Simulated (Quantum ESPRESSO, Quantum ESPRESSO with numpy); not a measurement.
# What limits the mobility in BAs, part 2 of 2

Wanted: Fröhlich constants, polaron energies and a first estimate of mobilities in BAs. The cell was relaxed beforehand at this level; its volume lies 4.3 % under that of the starting entry.

Quantum ESPRESSO 7.5; DFT LDA, scalar-relativistic, plane waves, GBRV ultrasoft pseudopotentials.

So far. Step 3 (Effective masses): The refined gap is 1.043 eV, 39 meV under the value on the ground-state mesh, which misses an extremum. Step 4 (Deformation potentials): One per cent more volume, by uniform scaling, moves the gap of 1.04 eV by +11 meV.

## 9. Models fed with these numbers

The masses and dielectric data now enter closed formulas: Feynman's polaron for polar coupling, and, with the potentials and the stiffness, relaxation times for acoustic, polar and impurity scattering.

This step: DFT LDA, scalar-relativistic, plane waves, GBRV ultrasoft pseudopotentials (Quantum ESPRESSO with numpy post-processing).

This step gave:

```
electron hydrogenic level          : 44.2 meV, effective-mass donor or acceptor, conductivity mass and static constant
electron bohr radius               : 16.7 Å
hole hydrogenic level              : 56.2 meV, effective-mass donor or acceptor, conductivity mass and static constant
hole bohr radius                   : 13.1 Å
Fröhlich estimate of the gap shift : -2 meV, zero-point, weak-coupling estimate
Wannier exciton binding            : 25.4, 24.7 meV, with eps_inf and with eps_static
```

Parabolic valleys; elastic rates added, polar scattering with in-scattering (Rode's ladder). Electrons at 300 K, model:

| n = N_ionised (cm^-3) | mobility (cm²/Vs) | \|S\| (uV/K) | conductivity (S/cm) | power factor (uW/cm K²) |
| --- | --- | --- | --- | --- |
| 1.00e15 | 1740 | 1072 | 0.279 | 0.32 |
| 1.00e16 | 1550 | 884 | 2.49 | 1.95 |
| 1.00e17 | 1100 | 711 | 17.7 | 8.94 |
| 1.00e18 | 551 | 548 | 88.3 | 26.5 |
| 1.00e19 | 254 | 362 | 407 | 53.2 |
| 1.00e20 | 162 | 156 | 2590 | 63.4 |

Parabolic valleys; elastic rates added, polar scattering with in-scattering (Rode's ladder). Holes at 300 K, model:

| n = N_ionised (cm^-3) | mobility (cm²/Vs) | \|S\| (uV/K) | conductivity (S/cm) | power factor (uW/cm K²) |
| --- | --- | --- | --- | --- |
| 1.00e15 | 8880 | 995 | 1.42 | 1.41 |
| 1.00e16 | 5850 | 820 | 9.38 | 6.31 |
| 1.00e17 | 2330 | 659 | 37.4 | 16.2 |
| 1.00e18 | 693 | 498 | 111 | 27.5 |
| 1.00e19 | 256 | 298 | 410 | 36.4 |
| 1.00e20 | 124 | 112 | 1990 | 25 |

Isotropic Froehlich model, one effective LO mode; binding, v, w, mass and radius near 0 K, while the mobility takes v and w at 300 K. Polarons, by row:

| carrier | Froehlich alpha | alpha hw (meV) | Feynman binding energy (meV) | v | w | model mass v²/w² (band masses) | radius (Å) | Hellwarth mobility at 300 K (cm²/Vs) |
| --- | --- | --- | --- | --- | --- | --- | --- | --- |
| electron | 0.0125 | 1.09 | 1.09 | 2.95 | 2.95 | 1 | 199 | 17900 |
| hole | 0.0105 | 0.916 | 0.92 | 2.95 | 2.95 | 1 | 258 | 16800 |

300 K, model. Table of mobility by carriers; values in cm²/Vs:

| carriers (cm^-3) | electron, mobility | hole, mobility |
| --- | --- | --- |
| 1.0e15 | 1740 | 8880 |
| 1.0e16 | 1550 | 5850 |
| 1.0e17 | 1100 | 2330 |
| 1.0e18 | 551 | 693 |
| 1.0e19 | 254 | 256 |
| 1.0e20 | 162 | 124 |

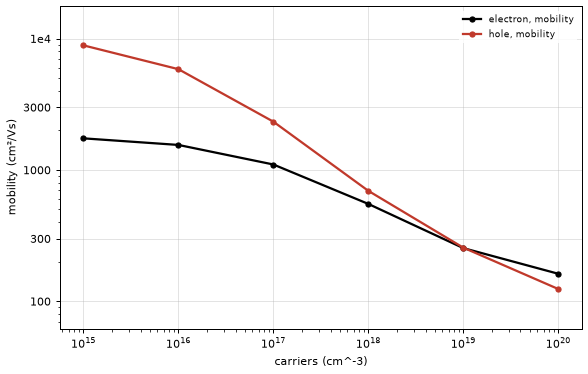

Mobility against carriers.

Models at n = N_ionised = 1e16 cm^-3; no intervalley or optical deformation scattering. Electron mobility against temperature; values in cm²/Vs:

| temperature (K) | Hellwarth polaron | acoustic | polar optical | impurity | total |
| --- | --- | --- | --- | --- | --- |
| 100 | 5.8e6 | 9860 | 4.8e7 | 13600 | 4220 |
| 150 | 2.9e5 | 5370 | 1.7e6 | 21900 | 3300 |
| 200 | 69800 | 3490 | 3.1e5 | 30900 | 2530 |
| 300 | 17900 | 1900 | 51800 | 51000 | 1550 |
| 400 | 9380 | 1230 | 19600 | 73100 | 1050 |
| 500 | 6400 | 882 | 10700 | 97100 | 763 |
| 700 | 4120 | 533 | 5290 | 1.5e5 | 468 |

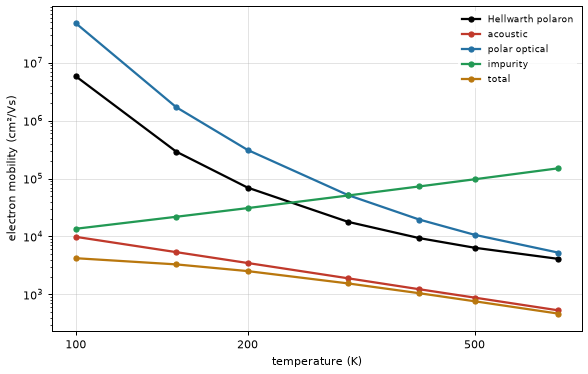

Electron mobility, plotted against temperature.

Models at n = N_ionised = 1e16 cm^-3; no intervalley or optical deformation scattering. The hole mobility by temperature; values in cm²/Vs:

| temperature (K) | Hellwarth polaron | acoustic | polar optical | impurity | total |
| --- | --- | --- | --- | --- | --- |
| 100 | 5.4e6 | 73300 | 4.5e7 | 9580 | 7330 |
| 150 | 2.7e5 | 39900 | 1.6e6 | 15300 | 8380 |
| 200 | 65300 | 25900 | 2.9e5 | 21500 | 7960 |
| 300 | 16800 | 14100 | 48400 | 35200 | 5850 |
| 400 | 8780 | 9170 | 18300 | 50400 | 4150 |
| 500 | 5990 | 6560 | 9970 | 66800 | 3080 |
| 700 | 3850 | 3960 | 4950 | 1.0e5 | 1950 |

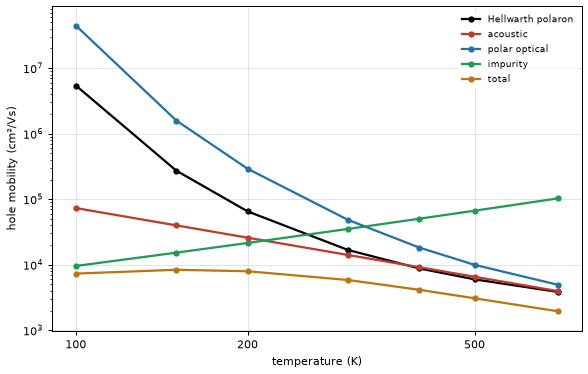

Hole mobility, plotted against temperature.

Formulas: α = (e²/4πε₀ħ)(1/ε∞ − 1/ε₀)√(m/2ħω) with the density-of-states mass of one valley; Feynman's variational v and w at temperature (Ōsaka), with Hellwarth's mobility on the conductivity mass; acoustic rate ∝ D² kT g(E)/C; Brooks–Herring impurities; elastic rates added at each energy, and the polar term solved with its in-scattering on Rode's ladder of energies E ± ħω; hydrogenic level 13.6 eV · m/ε₀² on the conductivity mass.

The models took:

| Quantity | Value |
| --- | --- |
| masses from | DFT LDA, scalar-relativistic, plane waves, GBRV ultrasoft pseudopotentials  |
| coupling from | DFT LDA, scalar-relativistic, plane waves, GBRV ultrasoft pseudopotentials  |
| ε∞ | 9.628  |
| ε static | 9.751  |
| LO energy | 87.05 meV, effective (Hellwarth-Biaggio B) |
| longitudinal modulus | 360.7 GPa |
| potential reference | electrostatic potential at the nuclei  |
| electron DOS mass | 0.589 m_e, one valley and band |
| electron conductivity mass | 0.309 m_e |
| electron valleys or bands | 3  |
| electron deformation potential | 9.12 eV (0.5 at least) |
| hole DOS mass | 0.416 m_e, one valley and band |
| hole conductivity mass | 0.392 m_e |
| hole valleys or bands | 2  |
| hole deformation potential | 3.85 eV (0.5 at least) |

## 10. Summary of results

| Property | Result |
| --- | --- |
| electron polaron | α = 0.0125, binding 1.09 meV, Hellwarth mobility (polar modes) 17900 cm²/Vs at 300 K |
| hole polaron | α = 0.0105, binding 0.92 meV, Hellwarth mobility (polar modes) 16800 cm²/Vs at 300 K |
| electron mobility, model, 300 K, 1e17 cm⁻³ | 1100 cm²/Vs |
| hole mobility, model, 300 K, 1e17 cm⁻³ | 2330 cm²/Vs |
| electron hydrogenic level | 44.2 meV, effective-mass donor or acceptor, conductivity mass and static constant |
| electron bohr radius | 16.7 Å |
| hole hydrogenic level | 56.2 meV, effective-mass donor or acceptor, conductivity mass and static constant |
| hole bohr radius | 13.1 Å |
| Fröhlich estimate of the gap shift | -2 meV, zero-point, weak-coupling estimate |
| Wannier exciton binding | 25.4, 24.7 meV, with eps_inf and with eps_static |

What this shows: Both carriers couple weakly to the polar modes (α under 1), and a band picture holds. Two models stand side by side: the polaron model dresses the carrier and counts polar modes alone, while the relaxation-time model keeps the bare mass and adds acoustic and impurity scattering, so their mobilities need not agree. Hellwarth's formula also reads low where kT is well under the phonon energy, by about 3kT/2ħω. For electrons at 300 K and 1e16 cm⁻³ the acoustic scattering limits the model's mobility. For holes at 300 K and 1e16 cm⁻³ the acoustic scattering limits the model's mobility. The masses differ strongly by direction, which one averaged mobility hides. These are closed-form models on parabolic, isotropic bands, good for trends. They leave out intervalley, optical deformation and piezoelectric scattering, so where polar coupling is weak the mobilities can be several times too high, for holes up to ten times. The order of the valleys is fragile: by their volume potentials in LDA the K valley drops below the M valley at a volume change of about -4.4 %. Semilocal functionals usually give gaps that are too small, and light masses that are too light along with them. Spin–orbit coupling is left out, which can shift and split bands of the heavier elements. Below cubic symmetry pressure strains the axes unequally, so the pressure coefficient is built from the potentials along the axes and differs from −a/B.

Wall times in the study that this comes from, which may hold more runs than are used here (LDA, BAs, 4 atoms, cutoff 40 Ry), on shared hosts:

| program | run | k-mesh | hardware | runs | wall time |
| --- | --- | --- | --- | --- | --- |
| Quantum ESPRESSO's pw.x | SCF | 9×9×4 | 4 MPI ranks of Intel Xeon Platinum 8488C (Sapphire Rapids) | 1 | 5.4 s |
| Quantum ESPRESSO's pw.x | bands at fixed density | – | 4 MPI ranks of Intel Xeon Platinum 8488C (Sapphire Rapids) | 1 | 14 s |
| Quantum ESPRESSO's ph.x | phonons by linear response | 9×9×4 | 4 MPI ranks of Intel Xeon Platinum 8488C (Sapphire Rapids) | 1 | 70 s |
| Quantum ESPRESSO's dynmat.x | zone-centre modes, IR and Raman | 9×9×4 | 1 thread of Intel Xeon Platinum 8488C (Sapphire Rapids) | 3 | 0.63 to 0.64 s each |

Each time is that of one step. Some steps read the files of earlier runs, which need not all be listed here.

[Launcher and loader lines and one remark on files are left out of these logs.]

[Logs are printed without paths, hosts, clocks, repeated set-up lines and the standing remarks that a program may print on its own settings, such as how far it seeks lower states.]

[Hosts, paths, dates, database ids (printed as entryN), source tags and the programs' standing remarks are cut or masked in the printed files.]
